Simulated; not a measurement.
Single-point calculation of C2H4CuO6 (charge +1)

C2H4CuO6 (Cu(ox)(H2O)2), charge +1, computed with RKS PBE0-D4/def2-TZVP.

The geometry comes from this level: PBE-D4/def2-SVP.

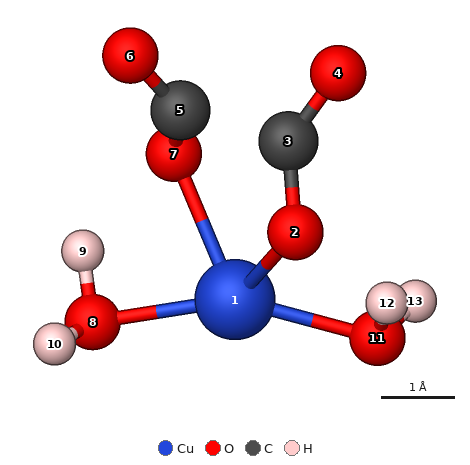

*The structure as given in the input (ball-and-stick view, seen at a tilt; atoms are numbered from 1 in the order of the input). Sticks mark near contacts.*

Bond lengths as drawn: Cu–O 2.05 to 2.19 Å, C–O 1.21 to 1.27 Å and H–O 0.98 to 0.99 Å.

### Summary

- outcome: converged
- total energy: −59038.0385 eV
- mean-field energy: −59037.7704 eV
- dispersion energy: −0.2681 eV
- SCF solution under orbital rotations: stable
- HOMO: −12.79 eV
- LUMO: −11.21 eV
- hardware: 4 threads of AMD EPYC, 31 GiB of memory available, shared host
- wall time: 3.5 s (CPU time 13 s)
- peak memory: 1.3 GiB

### Input file
```yaml
crystal:
  periodic: [false, false, false]
  atoms:
    - {symbol: Cu, position_ang: [-0.840784, -0.844696, 0.005570]}
    - {symbol: O, position_ang: [1.031378, -0.298085, 1.010385]}
    - {symbol: C, position_ang: [1.676914, 0.570052, 0.353674]}
    - {symbol: O, position_ang: [2.845114, 0.792569, 0.104768]}
    - {symbol: C, position_ang: [0.560483, 1.677455, -0.368525]}
    - {symbol: O, position_ang: [0.778240, 2.847917, -0.126424]}
    - {symbol: O, position_ang: [-0.309344, 1.023943, -1.015099]}
    - {symbol: O, position_ang: [-2.591845, 0.213004, -0.034965]}
    - {symbol: H, position_ang: [-2.125776, 0.937824, -0.529717]}
    - {symbol: H, position_ang: [-2.824281, 0.615610, 0.824166]}
    - {symbol: O, position_ang: [0.225338, -2.590721, 0.049822]}
    - {symbol: H, position_ang: [0.951246, -2.118372, 0.536914]}
    - {symbol: H, position_ang: [0.623308, -2.826482, -0.810558]}
basis:
  gaussian: {orbitals: def2-TZVP}
total_charge: 1
hamiltonian: {xc: pbe0, dispersion: d4}
scf: {omitted_lower_state_checks: [starts]}
output: {orbitals: {seedname: orbitals}}
```

Launched with:
```bash
dft run in.yaml --threads 4 --pin off --events-out ev --progress --plain --max-ram 6963MiB
```

### The program's output
```
Functional definition: PBE0
  name "PBE0"
  cite "Adamo & Barone, J. Chem. Phys. 110, 6158 (1999) doi:10.1063/1.478522"
  cite "Perdew, Burke & Ernzerhof, Phys. Rev. Lett. 77, 3865 (1996) doi:10.1103/PhysRevLett.77.3865"
  parent pbe
  parameter a = 0.25
  parameter kappa = 0.804
  parameter beta = 0.06672455060314922
  exchange = (1 - a)*pbe_x(kappa = kappa, mu = beta*pi^2/3) + a*exact_x
  correlation = pbe_c(beta = beta)
these checks for a lower state are left out or cut short: starts
1984 factors; their error is unknown
mean field evaluation 1: about -59014.6724 eV, gradient 1.4e2 eV
mean field evaluation 2: about -57850.4248 eV, gradient 6.1e2 eV
mean field evaluation 4: about -59032.3611 eV, gradient 5.3e1 eV
mean field evaluation 8: about -59037.6007 eV, gradient 7.5e0 eV
mean field evaluation 16: about -59037.7701 eV, gradient 5.0e-1 eV
mean field -59037.77032689 eV, -2169.5980422754 hartree, gradient 4.1e-5 eV, S^2 0.000000; 0 other end points of the search recorded, 0 dependent functions left out
reference -59037.77035902 eV, -2169.5980434560 hartree; 46, 46 occupied and 271, 271 virtual orbitals, 1984 factors
Total energy: -59038.03847491 eV, -2169.6078965333 hartree
Checks for a lower state left out: starts
```

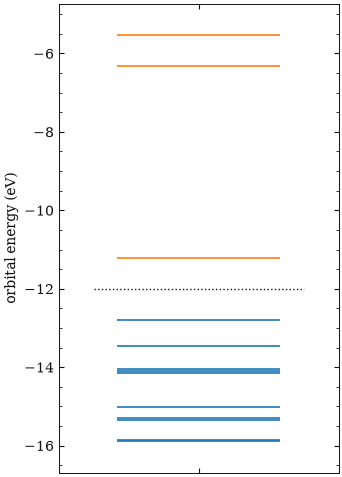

*Orbital energies near the frontier; the dotted line parts filled from empty levels, and levels within 0.02 eV of each other stand side by side.*

Highest filled −12.79 eV, lowest empty −11.21 eV, 1.58 eV apart.
